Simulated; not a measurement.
# Reflectivity of LaB₆

LaB₆ (space group Pm3̄m, No. 221), with a = 4.157 Å. The run used PBE, for independent particles, on a mesh of 6 × 6 × 6 k-points. The carriers enter as a Drude term with a damping of 0.10 eV, which is set by hand.

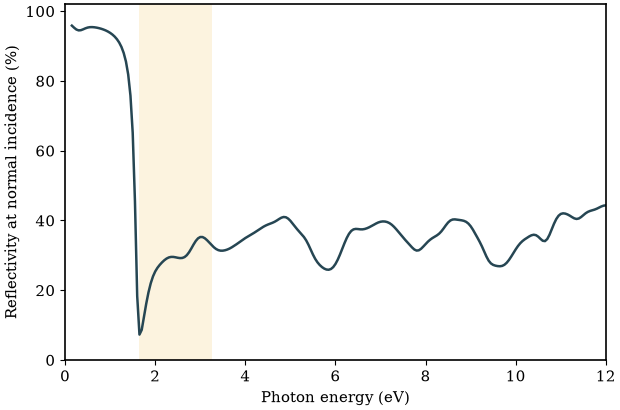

At 0.5 eV the metal reflects 95 % of the light. Within the visible range (shaded) the value runs between 7 and 35 %. Reflectivity falls under one half at 1.6 eV. The carriers alone would have a plasma energy of 5.3 eV; transitions between bands shape the curve as well.

The mesh is coarse for a metal, so the part at low energy may not be settled. Local fields are left out.

Values given without a source come from calculations.

Measured cost: 50 s on 4 threads of Arm Neoverse V1, shared host (SCF and optical response, PBE, LaB6, 7 atoms, k-mesh 6×6×6, cutoff 420 eV, dense mesh 6×6×6).
